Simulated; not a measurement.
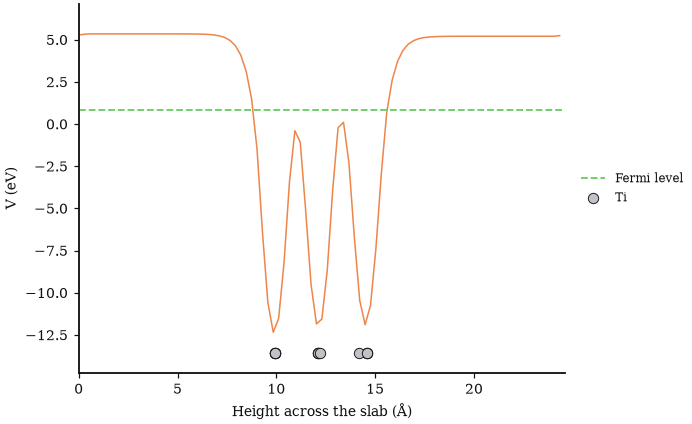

Plane-averaged electrostatic potential energy of an electron across the slab; circles at the bottom mark the heights of the atoms.

Structure: a (111) slab cut from Ti (Fm-3m), 12 atoms in the cell, the slab at its places in the relaxed adsorbed structure.

DFT PBE, scalar-relativistic, plane waves, PAW, no spin polarisation, 4×4×1 k mesh, 420 eV cutoff, Gaussian smearing of 0.1 eV.

Q: Read off the work function of each face.

A: The work function is 4.37 eV at the right face and 4.51 eV at the left.

Q: Do the two faces differ, and what does that say about the slab's dipole?

A: The vacuum levels differ by 0.14 eV, so the slab carries a dipole along its normal.

Q: How thick are slab and vacuum?

A: The outermost atoms are 4.7 Å apart, which leaves 19.9 Å of vacuum in a cell 24.6 Å high.

The atoms aren't at rest in this cell (largest force 0.8 eV/Å), so the relaxed material can differ.

The PBE single point behind this (12 atoms in its input) took 17 s of wall time on 4 threads of Arm Neoverse V1, with a peak memory of 1.6 GiB. The host was shared with other jobs. The program was a development build.
